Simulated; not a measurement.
# Geometry relaxation of MoTe2 (part 1 of 3)

System: MoTe2 (slab, 18 atoms in the cell).
Method: DFT PBE+D3(BJ), scalar-relativistic, plane waves, PAW, no spin polarisation.

The structure derives from an entry of the Crystallography Open Database.

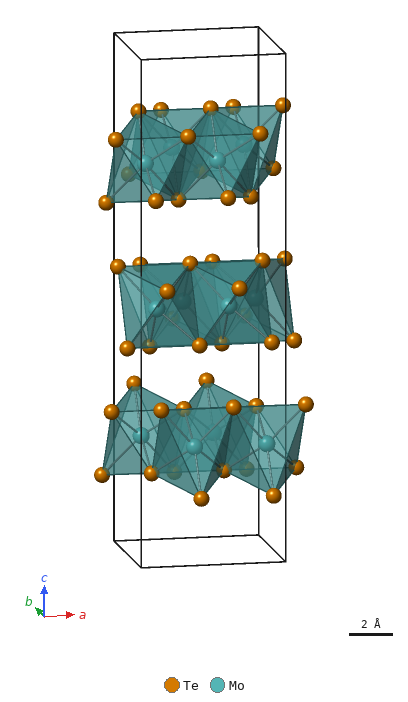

Fig. 1: The input geometry (polyhedral view of the 2 × 1 repeat of the cell, with the vacuum cut short, seen slightly off an axis; polyhedra are completed across the faces of the cell).

**Input**
```yaml
crystal:
  lattice:
    - [3.4691405878, 0.0, 0.0]
    - [0.0, 6.3306367483, 0.0]
    - [0.0, 0.0, 32.4031497412]
  atoms:
    - { symbol: Te, position: [0.75, 0.773387918, 0.2314589804] }
    - { symbol: Te, position: [0.25, 0.2735816858, 0.2514511025] }
    - { symbol: Mo, position: [0.25, 0.6653669297, 0.2918238908] }
    - { symbol: Mo, position: [0.75, 0.0272161648, 0.2984884361] }
    - { symbol: Te, position: [0.75, 0.4190014087, 0.3388612244] }
    - { symbol: Te, position: [0.25, 0.9191951765, 0.3588533465] }
    - { symbol: Te, position: [0.25, 0.3497669163, 0.4365922318] }
    - { symbol: Te, position: [0.75, 0.8394235065, 0.4561148711] }
    - { symbol: Mo, position: [0.75, 0.4506073743, 0.4973564478] }
    - { symbol: Mo, position: [0.25, 0.0882672675, 0.5026435522] }
    - { symbol: Te, position: [0.25, 0.6994511352, 0.5438851289] }
    - { symbol: Te, position: [0.75, 0.1891077255, 0.5634077682] }
    - { symbol: Te, position: [0.75, 0.6196794653, 0.6411466535] }
    - { symbol: Te, position: [0.25, 0.119873233, 0.6611387756] }
    - { symbol: Mo, position: [0.25, 0.511658477, 0.7015115639] }
    - { symbol: Mo, position: [0.75, 0.873507712, 0.7081761092] }
    - { symbol: Te, position: [0.75, 0.265292956, 0.7485488975] }
    - { symbol: Te, position: [0.25, 0.7654867237, 0.7685410196] }
basis:
  ecutwfc: 420
kpoints:
  mp_grid: { grid: [10, 6, 1] }
hamiltonian:
  xc: pbe
  dispersion: d3bj
scf:
  occupations: { method: gaussian, width: 0.1 }
output:
  forces: true
  eigenvalues: true
relax:
  adjacent_minimum: "off"
  f_tol: 0.02
  max_steps: 60
efield:
  axis: 3
  dipole_correction: true
```

Machine: 2 threads of Arm Neoverse V1, 24 GiB of memory available, shared host.

Command:
```bash
dft run input.yaml --threads 2 --pin off --max-ram 5120MiB --backend cpu --events-out ev --progress --plain --runs-dir out
```

**The program's output**
```
Engine: dft, aarch64-unknown-linux-gnu
Pseudopotentials: kind: paw
Pseudopotential: Te, paw, valence charge 16, recommended cutoff 420 eV (normal), Te.paw
Pseudopotential: Mo, paw, valence charge 14, recommended cutoff 420 eV (normal), Mo.paw
Functional definition: PBE
  parameter kappa = 0.804
  parameter beta = 0.06672455060314922
  exchange = pbe_x(kappa = kappa, mu = beta*pi^2/3)
  correlation = pbe_c(beta = beta)
Crystal: 18 atoms, lattice volume = 711.634 Å³
Basis set: ecut = 420 eV, 13895 PW (Γ), exchange–correlation on 48×90×450 points (8 copies of the dense FFT grid, shifted against one another)
Bands: 166, of which v1, the nominal top of the filled ones, is band 138 counted from 1 (137 counted from 0)
Symmetry: 2 space group operations
k-points: 24 of 60 (time reversal used)
Non-local potential: Te, projectors of the file, l = 0: 2, l = 1: 2, l = 2: 2, l = 3: 2
Non-local potential: Mo, projectors of the file, l = 0: 3, l = 1: 2, l = 2: 2, l = 3: 1
PAW form: soft (Blöchl's): semilocal exchange-correlation on the pseudo side does not see the compensation charge
PAW one-centre angular grid: Te, 590 points (default); XC on 64 Gauss nodes
PAW one-centre angular grid: Mo, 590 points (default); XC on 64 Gauss nodes
Initial density: superposition of atomic densities (neutral atoms: chi_scale 0, normalization atom), corrected by the library's trained network
Initial wavefunctions: pseudopotential atomic-orbital guess
Functional: x = pbe(κ = 0.804, μ = 0.2195149727645171), c = pbe(β = 0.06672455060314922)
SCF iter   1: F=—  HF=-113508.731904 eV  |F-HF|=—  |Δ(HF+E_count)|=         —  Δρ=3.95e-3  dr2=9.67e-1  ethr=1.77e-3  p=-0.000 e·Å  D=-9.08e-13 V/Å  ΔV_dip=0.00 eV  dr2_dipole=9.30e-7  V_vac-E_F(+/−)=4.12/4.12 eV  ⟨swp⟩=8.1  Hψ=16299  notcnv=0  defer=13
efield: sawtooth ramp at fractional position 0.9500 (placed from the atoms, in the widest stretch of the axis that holds none; the zero of the levels goes with the place), width 0.1000; the density the first Hamiltonian is built on has a dipole p = -0.000 e·Å; the dipole correction subtracts the counter field D = -9.08e-13 V/Å, which shifts the + side's vacuum level by +0.00 eV against the − side's; the planar-averaged density in the ramp window peaks in size at 7.6e-5 e/Å³
preconditioner: auto → LDOS  [metal: Δε(μ)=0.008 eV  Ē_g=7.150 eV  σ=0.100 eV  W_gap=0.05  n_scr=166 (ndim 8)  ℏωp=14.5 eV  f_vac=0.378  D(μ)=4.89/eV (n_scr^D=20)  β→1.0]
SCF iter   2: F=—  HF=-113508.874111 eV  |F-HF|=—  |Δ(HF+E_count)|=   1.42e-1  Δρ=5.39e-3  dr2=2.19e0  ethr=3.51e-4  p=0.000 e·Å  D=4.43e-5 V/Å  ΔV_dip=-0.00 eV  dr2_dipole=1.15e-5  V_vac-E_F(+/−)=4.98/4.98 eV  ⟨swp⟩=2.2  Hψ=5616  notcnv=0  defer=447  recentre
SCF iter   3: F=—  HF=-113508.710786 eV  |F-HF|=—  |Δ(HF+E_count)|=   1.63e-1  Δρ=2.04e-3  dr2=2.39e-1  ethr=3.51e-4  p=-0.000 e·Å  D=-1.28e-6 V/Å  ΔV_dip=0.00 eV  dr2_dipole=2.45e-8  V_vac-E_F(+/−)=4.30/4.30 eV  ⟨swp⟩=2.2  Hψ=4706  notcnv=0  defer=447
SCF iter   4: F=—  HF=-113508.704703 eV  |F-HF|=—  |Δ(HF+E_count)|=   6.08e-3  Δρ=2.87e-4  dr2=1.32e-3  ethr=8.66e-5  p=0.000 e·Å  D=2.36e-6 V/Å  ΔV_dip=-0.00 eV  dr2_dipole=8.65e-9  V_vac-E_F(+/−)=4.47/4.47 eV  ⟨swp⟩=1.7  Hψ=4454  notcnv=0  defer=261
SCF iter   5: F=—  HF=-113508.703923 eV  |F-HF|=—  |Δ(HF+E_count)|=   7.80e-4  Δρ=8.74e-5  dr2=4.39e-5  ethr=4.77e-7  p=-0.000 e·Å  D=-7.31e-7 V/Å  ΔV_dip=0.00 eV  dr2_dipole=1.21e-11  V_vac-E_F(+/−)=4.47/4.47 eV  ⟨swp⟩=2.8  Hψ=5426  notcnv=0  defer=172
iter 6 did not close the SCF: its close was put off until two iterations running show no level that it waits for move by more than its bar (scf_convergence_deferred on its scf_iter line)
SCF iter   6: F=-113508.703944 eV  HF=-113508.703940 eV  |F-HF|=3.87e-6  |Δ(HF+E_count)|=   1.65e-5  Δρ=2.99e-5  dr2=3.90e-6  ethr=3.62e-9  p=0.000 e·Å  D=5.27e-7 V/Å  ΔV_dip=-0.00 eV  dr2_dipole=5.27e-11  V_vac-E_F(+/−)=4.47/4.47 eV  ⟨swp⟩=15.0  Hψ=21763  notcnv=0
iter 7 did not close the SCF: its close was put off until two iterations running show no level that it waits for move by more than its bar (scf_convergence_deferred on its scf_iter line)
SCF iter   7: F=-113508.703945 eV  HF=-113508.703945 eV  |F-HF|=9.58e-8  |Δ(HF+E_count)|=   4.80e-6  Δρ=8.00e-6  dr2=6.51e-7  ethr=1.41e-9  p=-0.000 e·Å  D=-8.90e-7 V/Å  ΔV_dip=0.00 eV  dr2_dipole=5.24e-11  V_vac-E_F(+/−)=4.47/4.47 eV  ⟨swp⟩=5.7  Hψ=12800  notcnv=0
SCF iter   8: F=-113508.703945 eV  HF=-113508.703945 eV  |F-HF|=7.72e-8  |Δ(HF+E_count)|=   3.64e-7  Δρ=2.43e-6  dr2=4.32e-8  ethr=2.36e-10  p=0.000 e·Å  D=4.43e-7 V/Å  ΔV_dip=-0.00 eV  dr2_dipole=2.76e-11  V_vac-E_F(+/−)=4.47/4.47 eV  ⟨swp⟩=4.0  Hψ=11275  notcnv=0
SCF 1 converged in 8 iterations: F = -113508.703945 eV  dr2 = 4.32e-8
  greatest PAW one-centre occupation: 0.998 electrons in one spin orbital (limit 2), on the Mo atom at site 8 (counted from 0), in its partial waves of l = 0
relax step   1: F+E_penalty+E_count = -113508.70394500 eV  Δ(F+E_penalty+E_count) = +0.000e0 eV  max|allowed force component| = 3.666e-1 eV/Å  Δτ_max = 0.0000 Å  (8 SCF iters, dr2 threshold 1.00e-5 eV, accepted)
Initial density: handed on by an earlier stage of this run
Initial wavefunctions: those handed on with the density
iter 1 solved again at ethr=6.43e-5 eV; its pass at ethr=3.10e-3 eV (dr2=1.78e-1 eV) is discarded
SCF iter   1: F=—  HF=-113508.668916 eV  |F-HF|=—  |Δ(HF+E_count)|=         —  Δρ=3.44e-3  dr2=1.62e-1  ethr=6.43e-5  p=0.000 e·Å  D=4.43e-7 V/Å  ΔV_dip=-0.00 eV  dr2_dipole=1.26e-12  V_vac-E_F(+/−)=4.45/4.45 eV  ⟨swp⟩=1.5  Hψ=11609  notcnv=0  defer=453
efield: sawtooth ramp at fractional position 0.9500 (handed on by an earlier solve), width 0.1000; the density the first Hamiltonian is built on has a dipole p = 0.000 e·Å; the dipole correction subtracts the counter field D = 4.43e-7 V/Å, which shifts the + side's vacuum level by -0.00 eV against the − side's; the planar-averaged density in the ramp window peaks in size at 2.8e-6 e/Å³
preconditioner: auto → LDOS  [metal: Δε(μ)=0.015 eV  Ē_g=7.114 eV  σ=0.100 eV  W_gap=0.08  n_scr=166 (ndim 8)  ℏωp=14.5 eV  f_vac=0.376  D(μ)=5.80/eV (n_scr^D=26)  β→1.0]
SCF iter   2: F=—  HF=-113508.669685 eV  |F-HF|=—  |Δ(HF+E_count)|=   7.69e-4  Δρ=2.55e-3  dr2=1.35e-1  ethr=5.86e-5  p=-0.000 e·Å  D=-1.38e-6 V/Å  ΔV_dip=0.00 eV  dr2_dipole=6.92e-9  V_vac-E_F(+/−)=4.46/4.46 eV  ⟨swp⟩=2.2  Hψ=5855  notcnv=0  defer=453
SCF iter   3: F=—  HF=-113508.654689 eV  |F-HF|=—  |Δ(HF+E_count)|=   1.50e-2  Δρ=8.72e-4  dr2=1.65e-2  ethr=4.90e-5  p=-0.000 e·Å  D=-1.99e-6 V/Å  ΔV_dip=0.00 eV  dr2_dipole=8.08e-10  V_vac-E_F(+/−)=4.42/4.42 eV  ⟨swp⟩=2.0  Hψ=4602  notcnv=0  defer=453
SCF iter   4: F=—  HF=-113508.652954 eV  |F-HF|=—  |Δ(HF+E_count)|=   1.73e-3  Δρ=1.57e-4  dr2=1.08e-3  ethr=6.00e-6  p=0.000 e·Å  D=2.36e-6 V/Å  ΔV_dip=-0.00 eV  dr2_dipole=3.25e-9  V_vac-E_F(+/−)=4.45/4.45 eV  ⟨swp⟩=2.0  Hψ=4664  notcnv=0  defer=453
SCF iter   5: F=—  HF=-113508.652660 eV  |F-HF|=—  |Δ(HF+E_count)|=   2.95e-4  Δρ=5.37e-5  dr2=4.88e-5  ethr=3.92e-7  p=-0.000 e·Å  D=-5.90e-7 V/Å  ΔV_dip=0.00 eV  dr2_dipole=4.74e-11  V_vac-E_F(+/−)=4.44/4.44 eV  ⟨swp⟩=2.0  Hψ=5165  notcnv=0  defer=454
iter 6 did not close the SCF: its close was put off until two iterations running show no level that it waits for move by more than its bar (scf_convergence_deferred on its scf_iter line)
SCF iter   6: F=-113508.652657 eV  HF=-113508.652657 eV  |F-HF|=8.54e-7  |Δ(HF+E_count)|=   2.36e-6  Δρ=1.89e-5  dr2=3.20e-6  ethr=3.04e-9  p=0.000 e·Å  D=2.54e-7 V/Å  ΔV_dip=-0.00 eV  dr2_dipole=4.65e-11  V_vac-E_F(+/−)=4.44/4.44 eV  ⟨swp⟩=14.5  Hψ=19101  notcnv=0
SCF iter   7: F=-113508.652658 eV  HF=-113508.652658 eV  |F-HF|=1.66e-8  |Δ(HF+E_count)|=   1.04e-6  Δρ=6.16e-6  dr2=3.86e-7  ethr=1.16e-9  p=-0.000 e·Å  D=-5.73e-8 V/Å  ΔV_dip=0.00 eV  dr2_dipole=1.36e-12  V_vac-E_F(+/−)=4.44/4.44 eV  ⟨swp⟩=4.9  Hψ=12020  notcnv=0
SCF 2 converged in 7 iterations: F = -113508.652658 eV  dr2 = 3.86e-7
relax step   2: F+E_penalty+E_count = -113508.65265843 eV  Δ(F+E_penalty+E_count) = +5.129e-2 eV  max|allowed force component| = 5.742e-1 eV/Å  Δτ_max = 0.1327 Å  (7 SCF iters, dr2 threshold 8.40e-6 eV, rejected (line search))
```

Timing: the PBE+D3(BJ) relaxation behind this (18 atoms in its input) took 17 min on 2 threads of Arm Neoverse V1. The machine was shared, so the time is rough. The program was a development build.
